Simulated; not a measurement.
# MnS (Fm-3m): energies of magnetic orders, part 2 of 3

Which of a few magnetic orders of MnS (Fm-3m) is lowest at one geometry?

DFT PBE+U (U_eff = 3.9 eV on Mn 3d), scalar-relativistic, plane waves, PAW. Earlier steps stand in the parts before.

## 4. Coarse mesh, to find the state of the open shells

The COD entry's cell or inner coordinates are ideal or old and differ from later refinements, so a difference from it is no clean test against experiment.

input.yaml reads:

```yaml
crystal:
  lattice:
    - [-2.6543122962, -2.6543122962, 5.3086245924]
    - [-5.3086245924, -2.6543122962, 2.6543122962]
    - [-2.6543122962, -5.3086245924, 2.6543122962]
  atoms:
    - { symbol: Mn, position: [0.0, 0.0, 0.0], spin: 5.0 }
    - { symbol: S, position: [1.25, -0.75, -0.75] }
    - { symbol: Mn, position: [0.5, 0.5, 0.5], spin: -5.0 }
    - { symbol: S, position: [1.75, -0.25, -0.25] }
basis:
  ecutwfc: 420
  ecutrho_ratio: 4
kpoints:
  mp_grid: { grid: [4, 4, 4] }
hamiltonian:
  xc: pbe
  hubbard: { sites: [{ species: Mn, l: d, u_eff: 3.9 }] }
scf:
  occupations: { method: gaussian, width: 0.05 }
output:
  forces: true
  stress: true
  eigenvalues: true
  populations: true
  hubbard: { sites: [{ species: Mn, l: d }] }
magnetization:
  spin_polarized: true
```

Started as:

```
> dft run input.yaml --threads 4 --pin off --max-ram 10240MiB --backend cpu --events-out ev --progress --plain --runs-dir out
```

Standard output:

```text
Warning: RAYON_NUM_THREADS=4 ignored (pool sized by the plan → 4); use --threads N
basis.fft_grid_basis auto: the FFT boxes are laid along the combinations [[1, 0, -1], [0, 1, -1], [0, 0, 1]] of the cell's own vectors, 3.754, 3.754 and 6.502 Å long. The dense box has 27×27×45 points. Along the cell's own vectors, as sized, it would have 45×45×45, 2.78 times as many. Of the 12 symmetry operations that the crystal satisfies within crystal.symmetry.tolerance (time reversal apart; of a slab, those that keep its plane) the dense box along the cell's own vectors carries 12, and the one as laid loses 8 of those. basis.fft_grid_basis: typed keeps the cell's own vectors: state it where this run's energies or levels are differenced outside the engine with another run's, or held beside a run that keeps those vectors.
Mn: projections on atomic orbitals take those of the free atom [Ne] 3s2 3p6 3d5 4s2, of charge +0.00 (hamiltonian.pseudopotentials.projection_atoms); the dataset's partial waves leave at most 9.0e-7 of an orbital's norm unspanned inside its sphere
S: projections on atomic orbitals take those of the free atom [Ne] 3s2 3p4, of charge +0.00 (hamiltonian.pseudopotentials.projection_atoms); the dataset's partial waves leave at most 1.6e-7 of an orbital's norm unspanned inside its sphere
[... 9 set-up lines as earlier in the session ...]
Crystal: 4 atoms, lattice volume = 74.802 Å³
Basis set: ecut = 420 eV, 1443 PW (Γ), FFT grids on a1−a3, a2−a3, a3, exchange–correlation on 54×54×90 points (8 copies of the dense FFT grid, shifted against one another)
Bands: 32, of which v1, the nominal top of the filled ones, is band 21 counted from 1 (20 counted from 0)
Symmetry: 12 space group operations
Space group: R-3m (ITA 166), of the structure as read, at distance tolerance 4.2e-5 Å
Magnetic group: BNS 166.102 (UNI 1332), of the structure as read, at distance tolerance 4.2e-5 Å
k-points: 13 of 64
[... 6 set-up lines as earlier in the session ...]
Starting moments: Σ|m| = 10 μB on 2 of 4 sites
Starting magnetic order: antiferromagnet; a translation exchanges its spin sublattices: spin-degenerate at every k-point
[... 2 set-up lines as earlier in the session ...]
the translation (0.5, 0.5, 0.5) carries every atom to within crystal.symmetry.tolerance of an atom of its element with the starting moment reversed, but both spin channels are solved: the dense FFT box has an odd point count along it
SCF iter   1: F=—  HF=-9602.152257 eV  |F-HF|=—  |Δ(HF+E_count)|=         —  Δρ=4.11e-2 (↑4.11e-2 ↓4.11e-2)  dr2=3.41e0  dr2_m=1.12e-1  M=0.000 μB ∫|m|=9.405 μB  β_m=1.00  ethr=3.10e-3  ⟨swp⟩=4.3  Hψ=3135  notcnv=0
preconditioner: auto → Resta (q_TF=auto, 2.478 Å⁻¹)  ε∞=5.8  [insulator: Δε(μ)=1.654 eV  Ē_g=9.964 eV  σ=0.050 eV  W_gap=1.00  n_scr=22 (ndim 8)  ℏωp=21.9 eV  f_vac=0.000  D(μ)=0.00/eV (n_scr^D=0)  ε∞_Penn≈5.8]
spin=Collinear: Resta preconditioning applied to the charge; magnetization (m = ρ↑ − ρ↓) channel mixes plain (no charge-response kernel on spin).
SCF iter   2: F=—  HF=-9602.352285 eV  |F-HF|=—  |Δ(HF+E_count)|=   2.00e-1  Δρ=1.79e-2 (↑1.79e-2 ↓1.79e-2)  dr2=7.15e-1  dr2_m=2.00e-2  M=0.000 μB ∫|m|=9.484 μB  β_m=1.00  ethr=3.10e-3  ⟨swp⟩=2.4  Hψ=1534  notcnv=0  defer=104
SCF iter   3: F=—  HF=-9602.266009 eV  |F-HF|=—  |Δ(HF+E_count)|=   8.63e-2  Δρ=6.53e-3 (↑6.53e-3 ↓6.53e-3)  dr2=8.77e-2  dr2_m=4.25e-3  M=0.000 μB ∫|m|=9.536 μB  β_m=1.00  ethr=1.70e-3  ⟨swp⟩=2.3  Hψ=1466  notcnv=0  defer=104
SCF iter   4: F=—  HF=-9602.301314 eV  |F-HF|=—  |Δ(HF+E_count)|=   3.53e-2  Δρ=2.34e-3 (↑2.33e-3 ↓2.34e-3)  dr2=7.95e-3  dr2_m=8.52e-4  M=0.000 μB ∫|m|=9.560 μB  β_m=1.00  ethr=2.09e-4  ⟨swp⟩=2.5  Hψ=1389  notcnv=0  defer=98
SCF iter   5: F=—  HF=-9602.316237 eV  |F-HF|=—  |Δ(HF+E_count)|=   1.49e-2  Δρ=1.03e-3 (↑1.03e-3 ↓1.03e-3)  dr2=1.87e-3  dr2_m=4.67e-5  M=0.000 μB ∫|m|=9.560 μB  β_m=0.30  ethr=1.89e-5  ⟨swp⟩=2.0  Hψ=1334  notcnv=0  defer=98
Mixer restart at iter 5: flushing history
spin-set hold released at iteration 5 (site moments contracting): the magnetisation degrees of freedom join the quasi-Newton model from the next iteration; the mixer history was flushed
SCF iter   6: F=—  HF=-9602.318671 eV  |F-HF|=—  |Δ(HF+E_count)|=   2.43e-3  Δρ=9.60e-4 (↑9.59e-4 ↓9.60e-4)  dr2=1.33e-3  dr2_m=1.52e-4  M=0.000 μB ∫|m|=9.556 μB  β_m=0.65  ethr=4.46e-6  ⟨swp⟩=2.1  Hψ=1116  notcnv=0  defer=98
SCF iter   7: F=—  HF=-9602.322958 eV  |F-HF|=—  |Δ(HF+E_count)|=   4.29e-3  Δρ=4.28e-4 (↑4.27e-4 ↓4.28e-4)  dr2=3.06e-4  dr2_m=4.77e-5  M=0.000 μB ∫|m|=9.542 μB  β_m=0.67  ethr=3.16e-6  ⟨swp⟩=2.0  Hψ=1464  notcnv=0  defer=98
SCF iter   8: F=—  HF=-9602.322986 eV  |F-HF|=—  |Δ(HF+E_count)|=   2.73e-5  Δρ=2.40e-4 (↑2.40e-4 ↓2.40e-4)  dr2=3.27e-5  dr2_m=3.03e-5  M=0.000 μB ∫|m|=9.541 μB  β_m=0.78  ethr=7.28e-7  ⟨swp⟩=2.0  Hψ=1372  notcnv=0  defer=98
SCF iter   9: F=—  HF=-9602.323007 eV  |F-HF|=—  |Δ(HF+E_count)|=   2.09e-5  Δρ=3.04e-5 (↑3.04e-5 ↓3.04e-5)  dr2=4.04e-6  dr2_m=2.35e-8  M=0.000 μB ∫|m|=9.540 μB  β_m=0.89  ethr=7.77e-8  ⟨swp⟩=2.0  Hψ=1296  notcnv=0  defer=98
SCF iter  10: F=—  HF=-9602.323009 eV  |F-HF|=—  |Δ(HF+E_count)|=   2.25e-6  Δρ=1.55e-5 (↑1.55e-5 ↓1.55e-5)  dr2=6.17e-7  dr2_m=3.62e-9  M=0.000 μB ∫|m|=9.540 μB  β_m=0.94  ethr=9.63e-9  ⟨swp⟩=2.0  Hψ=1006  notcnv=0  defer=98
SCF iter  11: F=-9602.323010 eV  HF=-9602.323010 eV  |F-HF|=1.83e-8  |Δ(HF+E_count)|=   5.67e-7  Δρ=2.01e-6 (↑2.01e-6 ↓1.97e-6)  dr2=1.21e-8  dr2_m=6.16e-11  M=0.000 μB ∫|m|=9.540 μB  ethr=2.38e-10  ⟨swp⟩=8.1  Hψ=4060  notcnv=0
SCF 1 converged in 11 iterations: F = -9602.323010 eV  dr2 = 1.21e-8
SCF converged after 11 iterations
Magnetization: 0.0000 μB (21.0000 up, 21.0000 down)
Absolute magnetization: 9.5427 μB (∫|ρ↑−ρ↓|, with the PAW one-centre terms)
Spin contamination: 4.9444 ħ² per cell (⟨S²⟩ above its minimum at these occupations)
Per-site moments (μB) at R_I (Å): [(4.470070634665536, 1.0949038221825), (1.7205551214204628e-7, 1.0949038221825), (-4.470070426864951, 1.0949038221825), (1.720555113679215e-7, 1.0949038221825)]
Free energy (F): -9602.323010 eV
Harris-Foulkes:  -9602.323010 eV  (|F-HF|=1.83e-8)
Internal energy: -9602.323010 eV  (E = F + TS)
E sigma→0 (E₀):  -9602.323010 eV
Fermi energy:    9.746041 eV
--- Per-component energies (eV) ---
  E_band       = -650.157452
  E_kinetic    = 807.654885
  E_local      = -5015.576332  (includes V_loc(G=0)·N_el)
  E_nonlocal   = 563.697804
  E_hartree    = 2049.262541
  E_xc         = -414.824868
  E_vxc        = -456.720428  (∫ρ·V_xc dr)
  E_hubbard    = 1.122475  (on-site DFT+U / exact-exchange correction)
  E_vhub       = -18.299974  (the Hubbard potential's part of the band-sum identity)
  E_paw        = -3815.686669  (= ΣΔE_a)
  E_vpaw       = -629.435462  (= ΣTr[D̂ρ^β])
  E_aug_tail   = -0.000015  (compensation charges beyond the density's cutoff)
  E_ewald      = -3777.972831
  E_smearing   = -0.000000  (= −TS)
  E_closure    = -0.000000  (closes the sum)
  Σ components = -9602.323010   (vs F -9602.323010, Δ=0.00e0)
--- Forces (eV/Å), atoms counted from 1 ---
  atom   1  Mn     0.00000000     0.00000000    -0.00000000
  atom   2  S     -0.00000040    -0.00000040     0.00000040
  atom   3  Mn    -0.00000000     0.00000000     0.00000000
  atom   4  S      0.00000040     0.00000040    -0.00000040
  max |Σ_I F_I| component: 0.00e0 eV/Å
--- Stress (GPa, compression-positive) ---
       -1.205202      -0.276592       0.276592
       -0.276592      -1.205202       0.276592
        0.276592       0.276592      -1.205202
  P = ⅓ Tr σ = -1.2052 GPa (-12.052 kbar)
--- Band table (eV; the first three rows and the last of 26) ---
  k-point 0 ↑: bands = ["-72.8766", "-67.9321", "-41.6205", "-41.6130", "-41.6130", "-36.7642", "-36.7619", "-36.7619", "-4.3796", "-3.1687", "2.7883", "3.5759", "3.5759", "4.1135", "4.1135", "4.7581", "7.8539", "7.8539", "8.0000", "8.0000", "8.0022", "11.3606", "12.0155", "12.0155", "12.0895", "12.5933", "12.6796", "12.6796", "15.2095", "15.2095", "18.1432", "18.4680"]
  k-point 1 ↑: bands = ["-72.8765", "-67.9320", "-41.6202", "-41.6152", "-41.6136", "-36.7650", "-36.7638", "-36.7627", "-3.9011", "-3.0838", "3.2353", "3.6634", "3.6819", "3.8898", "4.1227", "4.8552", "5.9406", "6.2928", "7.2112", "7.9490", "7.9569", "11.7260", "11.7659", "12.3277", "12.4289", "12.4780", "13.5836", "14.0647", "15.7205", "16.2143", "16.7383", "16.9215"]
  k-point 2 ↑: bands = ["-72.8764", "-67.9318", "-41.6199", "-41.6173", "-41.6142", "-36.7681", "-36.7636", "-36.7634", "-3.2342", "-3.0575", "3.1193", "3.5064", "3.6408", "4.2793", "4.3122", "4.3647", "5.3282", "5.7686", "6.6108", "7.3055", "7.8820", "11.4511", "12.2112", "12.4614", "12.5469", "12.6895", "12.7535", "13.5084", "15.4582", "15.8082", "17.3520", "17.6255"]
  k-point 12 ↓: bands = ["-72.8766", "-67.9321", "-41.6205", "-41.6130", "-41.6130", "-36.7643", "-36.7620", "-36.7620", "-3.8836", "-3.8241", "3.4661", "3.5999", "3.5999", "4.1164", "4.1164", "5.4253", "5.8446", "7.2789", "7.2789", "8.6519", "8.6519", "11.7218", "11.9028", "11.9028", "12.4602", "12.4602", "13.1268", "13.7013", "16.3769", "16.9679", "16.9679", "17.0097"]
Occupation matrices written to <dir>
--- Löwdin populations: 4 sites ---
  site symbol       q [e]    m [muB]
     0     Mn     13.8425     4.7129
     1      S      7.0260     0.0000
     2     Mn     13.8425    -4.7129
     3      S      7.0260     0.0000
  spilling = 0.006265 (of n_electrons = 42.000000)
--- Occupation matrices: 2 shells (run DFT+U table (all-electron-ortho-atomic); ε = 1.41e-3) ---
  Mn0 d_3D: site group Oh (m-3m); on the run's cell D3d (-3m)
  Mn0 d_3D up     Tr n = 4.9767  λ = 0.992 0.992 0.998 0.998 0.998  [2× z2 0.50 (Eg 1.00) Eg(1.00)/Eg(1.00) | 3× xz 0.33 (T2g 1.00) T2g(1.00)/Eg(0.67)]
  Mn0 d_3D dn     Tr n = 0.2912  λ = 0.022 0.023 0.023 0.112 0.112  [3× xz 0.33 (T2g 1.00) T2g(1.00)/Eg(0.67) | 2× z2 0.50 (Eg 1.00) Eg(1.00)/Eg(1.00)]
  Mn2 d_3D: site group Oh (m-3m); on the run's cell D3d (-3m)
  Mn2 d_3D up     Tr n = 0.2912  λ = 0.022 0.023 0.023 0.112 0.112  [3× xz 0.33 (T2g 1.00) T2g(1.00)/Eg(0.67) | 2× z2 0.50 (Eg 1.00) Eg(1.00)/Eg(1.00)]
  Mn2 d_3D dn     Tr n = 4.9767  λ = 0.992 0.992 0.998 0.998 0.998  [2× z2 0.50 (Eg 1.00) Eg(1.00)/Eg(1.00) | 3× xz 0.33 (T2g 1.00) T2g(1.00)/Eg(0.67)]
  Tr n, λ and their labels are of the run-group-symmetrised matrices; stabiliser: 24 of 48 elements of G0×{1,Θ} (closed), max defect 7.1e-7 at τ = 3.0e-4
```

Wall time 8.2 s (4 threads of AMD EPYC (Zen 3), shared host); peak memory 0.45 GiB.

Result: volume 18.701 Å³/atom, pressure -1.21 GPa, mesh gap 2.19 eV, moments in the atoms' spheres Mn 4.47, -4.47 μB.

## 5. Antiferromagnetic, propagation vector (1/2, 1/2, -1/2)

input.yaml: that of step 4 with these lines changed.

```diff
@@ -14,3 +14,3 @@
 kpoints:
-  mp_grid: { grid: [4, 4, 4] }
+  mp_grid: { grid: [8, 8, 8] }
 hamiltonian:
@@ -20,2 +20,3 @@
   occupations: { method: gaussian, width: 0.05 }
+  lower_state_search: "off"
 output:
@@ -28 +29,7 @@
   spin_polarized: true
+checkpoint:
+  read: start.run
+  write: ck
+  compress: false
+  write_wavefunctions: false
+  write_every: 100000
```

start.run holds the state that an earlier run reached from these same starting moments.

Started as:

```
> dft run input.yaml --threads 4 --pin off --max-ram 10240MiB --backend cpu --events-out ev --progress --plain --runs-dir out
```

Standard output:

```text
Warning: RAYON_NUM_THREADS=4 ignored (pool sized by the plan → 4); use --threads N
basis.fft_grid_basis auto: the FFT boxes are laid along the combinations [[1, 0, -1], [0, 1, -1], [0, 0, 1]] of the cell's own vectors, 3.754, 3.754 and 6.502 Å long. The dense box has 27×27×45 points. Along the cell's own vectors, as sized, it would have 45×45×45, 2.78 times as many. Of the 12 symmetry operations that the crystal satisfies within crystal.symmetry.tolerance (time reversal apart; of a slab, those that keep its plane) the dense box along the cell's own vectors carries 12, and the one as laid loses 8 of those. basis.fft_grid_basis: typed keeps the cell's own vectors: state it where this run's energies or levels are differenced outside the engine with another run's, or held beside a run that keeps those vectors.
Mn: projections on atomic orbitals take those of the free atom [Ne] 3s2 3p6 3d5 4s2, of charge +0.00 (hamiltonian.pseudopotentials.projection_atoms); the dataset's partial waves leave at most 9.0e-7 of an orbital's norm unspanned inside its sphere
S: projections on atomic orbitals take those of the free atom [Ne] 3s2 3p4, of charge +0.00 (hamiltonian.pseudopotentials.projection_atoms); the dataset's partial waves leave at most 1.6e-7 of an orbital's norm unspanned inside its sphere
[... 9 set-up lines as earlier in the session ...]
Crystal: 4 atoms, lattice volume = 74.802 Å³
Basis set: ecut = 420 eV, 1443 PW (Γ), FFT grids on a1−a3, a2−a3, a3, exchange–correlation on 54×54×90 points (8 copies of the dense FFT grid, shifted against one another)
Bands: 32, of which v1, the nominal top of the filled ones, is band 21 counted from 1 (20 counted from 0)
[... 2 set-up lines as earlier in the session ...]
Magnetic group: BNS 166.102 (UNI 1332), of the structure as read, at distance tolerance 4.2e-5 Å
k-points: 65 of 512
[... 6 set-up lines as earlier in the session ...]
Stability of the state it starts from, as read at its close in the collinear treatment: not read negative (Ritz values of 1 − χ₀K, real part plus size of imaginary part, from 0.86 to 0.97, by its mixing steps under the symmetry group of the SCF that read it); its run was given moments
Starting moments: Σ|m| = 10 μB on 2 of 4 sites; this step starts from the density that it was given
[... 2 set-up lines as earlier in the session ...]
the translation (0.5, 0.5, 0.5) carries every atom to within crystal.symmetry.tolerance of an atom of its element with the starting moment reversed, but both spin channels are solved: the run starts from a saved state that isn't shown to keep it, or this solve from the single point that its walk made first
iter 1 solved again at ethr=5.30e-7 eV; its pass at ethr=3.10e-3 eV (dr2=2.23e-4 eV) is discarded
SCF iter   1: F=—  HF=-9602.357484 eV  |F-HF|=—  |Δ(HF+E_count)|=         —  Δρ=2.67e-4 (↑2.67e-4 ↓2.67e-4)  dr2=2.74e-4  dr2_m=2.02e-6  M=0.000 μB ∫|m|=9.538 μB  β_m=0.30  ethr=5.30e-7  ⟨swp⟩=3.1  Hψ=25027  notcnv=0
preconditioner: auto → Resta (q_TF=auto, 2.478 Å⁻¹)  ε∞=5.8  [insulator: Δε(μ)=2.189 eV  Ē_g=10.030 eV  σ=0.050 eV  W_gap=1.00  n_scr=22 (ndim 8)  ℏωp=21.9 eV  f_vac=0.000  D(μ)=0.00/eV (n_scr^D=0)  ε∞_Penn≈5.8]
spin=Collinear: Resta preconditioning applied to the charge; magnetization (m = ρ↑ − ρ↓) channel mixes plain (no charge-response kernel on spin).
SCF iter   2: F=—  HF=-9602.357456 eV  |F-HF|=—  |Δ(HF+E_count)|=   2.84e-5  Δρ=1.88e-4 (↑1.87e-4 ↓1.88e-4)  dr2=1.22e-4  dr2_m=1.41e-6  M=0.000 μB ∫|m|=9.539 μB  β_m=0.61  ethr=5.30e-7  ⟨swp⟩=1.0  Hψ=4160  notcnv=0
SCF iter   3: F=—  HF=-9602.357449 eV  |F-HF|=—  |Δ(HF+E_count)|=   6.27e-6  Δρ=5.30e-5 (↑5.30e-5 ↓5.30e-5)  dr2=5.00e-6  dr2_m=7.75e-7  M=0.000 μB ∫|m|=9.539 μB  β_m=0.73  ethr=2.91e-7  ⟨swp⟩=2.0  Hψ=5631  notcnv=0
SCF iter   4: F=—  HF=-9602.357444 eV  |F-HF|=—  |Δ(HF+E_count)|=   5.87e-6  Δρ=1.91e-5 (↑1.91e-5 ↓1.90e-5)  dr2=1.16e-6  dr2_m=9.21e-9  M=0.000 μB ∫|m|=9.539 μB  β_m=0.70  ethr=1.19e-8  ⟨swp⟩=2.1  Hψ=5735  notcnv=0
SCF iter   5: F=-9602.357444 eV  HF=-9602.357444 eV  |F-HF|=3.20e-8  |Δ(HF+E_count)|=   7.53e-8  Δρ=5.58e-6 (↑5.57e-6 ↓5.58e-6)  dr2=8.09e-8  dr2_m=6.90e-10  M=0.000 μB ∫|m|=9.539 μB  ethr=2.38e-10  ⟨swp⟩=3.1  Hψ=14483  notcnv=0
SCF 1 converged in 5 iterations: F = -9602.357444 eV  dr2 = 8.09e-8
SCF converged after 5 iterations
Magnetization: 0.0000 μB (21.0000 up, 21.0000 down)
Absolute magnetization: 9.5415 μB (∫|ρ↑−ρ↓|, with the PAW one-centre terms)
Spin contamination: 4.9452 ħ² per cell (⟨S²⟩ above its minimum at these occupations)
Per-site moments (μB) at R_I (Å): [(4.470887584996432, 1.0949038221825), (1.044418895550554e-8, 1.0949038221825), (-4.470887600559267, 1.0949038221825), (1.0444188444430044e-8, 1.0949038221825)]
Free energy (F): -9602.357444 eV
Harris-Foulkes:  -9602.357444 eV  (|F-HF|=3.20e-8)
Internal energy: -9602.357444 eV  (E = F + TS)
E sigma→0 (E₀):  -9602.357444 eV
Fermi energy:    9.740815 eV
--- Per-component energies (eV) ---
  E_band       = -650.337460
  E_kinetic    = 807.410597
  E_local      = -5015.260363  (includes V_loc(G=0)·N_el)
  E_nonlocal   = 563.692869
  E_hartree    = 2049.065020
  E_xc         = -414.787446
  E_vxc        = -456.673468  (∫ρ·V_xc dr)
  E_hubbard    = 1.120426  (on-site DFT+U / exact-exchange correction)
  E_vhub       = -18.298981  (the Hubbard potential's part of the band-sum identity)
  E_paw        = -3815.625700  (= ΣΔE_a)
  E_vpaw       = -629.332907  (= ΣTr[D̂ρ^β])
  E_aug_tail   = -0.000015  (compensation charges beyond the density's cutoff)
  E_ewald      = -3777.972831
  E_smearing   = -0.000000  (= −TS)
  E_closure    = -0.000000  (closes the sum)
  Σ components = -9602.357444   (vs F -9602.357444, Δ=0.00e0)
--- Forces (eV/Å), atoms counted from 1 ---
  atom   1  Mn     0.00000000     0.00000000    -0.00000000
  atom   2  S     -0.00000001    -0.00000001     0.00000001
  atom   3  Mn    -0.00000000     0.00000000     0.00000000
  atom   4  S      0.00000001     0.00000001    -0.00000001
  max |Σ_I F_I| component: 0.00e0 eV/Å
--- Stress (GPa, compression-positive) ---
       -1.295947      -0.174128       0.174128
       -0.174128      -1.295947       0.174128
        0.174128       0.174128      -1.295947
  P = ⅓ Tr σ = -1.2959 GPa (-12.959 kbar)
--- Band table (eV; the first three rows and the last of 130) ---
  k-point 0 ↑: bands = ["-72.8784", "-67.9329", "-41.6199", "-41.6157", "-41.6157", "-36.7633", "-36.7633", "-36.7631", "-4.3883", "-3.1789", "2.7852", "3.5730", "3.5730", "4.1131", "4.1131", "4.7577", "7.8484", "7.8484", "7.9908", "7.9908", "7.9937", "11.3553", "12.0124", "12.0124", "12.0867", "12.5893", "12.6812", "12.6812", "15.2064", "15.2064", "18.1378", "18.4645"]
  k-point 1 ↑: bands = ["-72.8784", "-67.9328", "-41.6198", "-41.6163", "-41.6159", "-36.7642", "-36.7635", "-36.7630", "-4.2580", "-3.1551", "2.9453", "3.5711", "3.6172", "4.0673", "4.0965", "4.7831", "6.9411", "7.3872", "7.6334", "7.9991", "8.1916", "11.7547", "11.9587", "12.1457", "12.3479", "12.5045", "12.5336", "13.4360", "14.9966", "15.7605", "17.5407", "18.0997"]
  k-point 2 ↑: bands = ["-72.8783", "-67.9327", "-41.6196", "-41.6179", "-41.6163", "-36.7663", "-36.7641", "-36.7627", "-3.9103", "-3.0939", "3.2325", "3.6609", "3.6799", "3.8886", "4.1213", "4.8531", "5.9350", "6.2866", "7.2043", "7.9418", "7.9497", "11.7229", "11.7659", "12.3302", "12.4260", "12.4768", "13.5814", "14.0589", "15.7162", "16.2103", "16.7348", "16.9176"]
  k-point 64 ↓: bands = ["-72.8785", "-67.9328", "-41.6199", "-41.6157", "-41.6157", "-36.7633", "-36.7633", "-36.7632", "-3.8929", "-3.8333", "3.4650", "3.5971", "3.5971", "4.1161", "4.1161", "5.4190", "5.8408", "7.2722", "7.2722", "8.6434", "8.6434", "11.7180", "11.9004", "11.9004", "12.4613", "12.4613", "13.1206", "13.6980", "16.3721", "16.9655", "16.9655", "17.0056"]
Occupation matrices written to <dir>
--- Löwdin populations: 4 sites ---
  site symbol       q [e]    m [muB]
     0     Mn     13.8445     4.7117
     1      S      7.0225     0.0000
     2     Mn     13.8445    -4.7117
     3      S      7.0225     0.0000
  spilling = 0.006336 (of n_electrons = 42.000000)
--- Occupation matrices: 2 shells (run DFT+U table (all-electron-ortho-atomic); ε = 7.49e-3) ---
  Mn0 d_3D: site group Oh (m-3m); on the run's cell D3d (-3m)
  Mn0 d_3D up     Tr n = 4.9765  λ = 0.992 0.992 0.998 0.998 0.998  [5× z2 0.20 (T2g 0.60) T2g(0.60)/Eg(0.80)]
  Mn0 d_3D dn     Tr n = 0.2901  λ = 0.023 0.023 0.023 0.111 0.111  [3× xz 0.33 (T2g 1.00) T2g(1.00)/Eg(0.67) | 2× z2 0.50 (Eg 1.00) Eg(1.00)/Eg(1.00)]
  Mn2 d_3D: site group Oh (m-3m); on the run's cell D3d (-3m)
  Mn2 d_3D up     Tr n = 0.2901  λ = 0.023 0.023 0.023 0.111 0.111  [3× xz 0.33 (T2g 1.00) T2g(1.00)/Eg(0.67) | 2× z2 0.50 (Eg 1.00) Eg(1.00)/Eg(1.00)]
  Mn2 d_3D dn     Tr n = 4.9765  λ = 0.992 0.992 0.998 0.998 0.998  [5× z2 0.20 (T2g 0.60) T2g(0.60)/Eg(0.80)]
  Tr n, λ and their labels are of the run-group-symmetrised matrices; stabiliser: 24 of 48 elements of G0×{1,Θ} (closed), max defect 1.2e-8 at τ = 1.6e-3
```

Run time: 12 s. Hardware: 4 threads of AMD EPYC (Zen 3), shared host; peak memory 0.67 GiB.

Result: volume 18.701 Å³/atom, pressure -1.30 GPa, mesh gap 2.20 eV, moments in the atoms' spheres Mn 4.47, -4.47 μB.

In this order, neighbours among magnetic atoms: 6 of 12 parallel, 0 of 6 parallel (shell by shell, nearest first).

## 6. The orders side by side

Orders of one name are numbered as they were run above.

| order | above the lowest (meV/atom) | largest moment (μB) | pressure (GPa) | gap on the mesh (eV) | order kept |
| --- | --- | --- | --- | --- | --- |
| ferromagnetic | 20.9 | 4.54 | 0.0 | 0.91 | yes |
| antiferromagnetic, propagation vector (1, 0, 0) | 14.0 | 4.53 | -0.5 | 0.89 | yes |
| antiferromagnetic, propagation vector (1/2, 1/2, -1/2) | 0.0 | 4.47 | -1.3 | 2.20 | yes |

The first row is the run of the earlier session that started with parallel moments (-2400.5685 eV/atom).

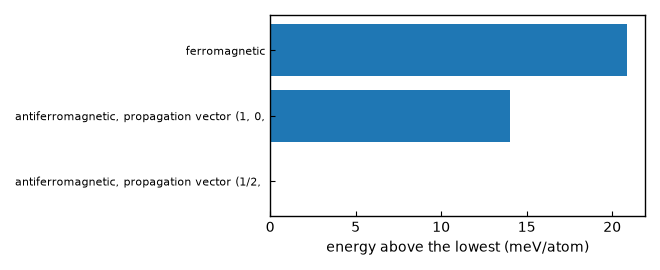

Energy of each order.

The work goes on in this order: antiferromagnetic, propagation vector (1/2, 1/2, -1/2), the lowest.

[end of part 2 of 3]
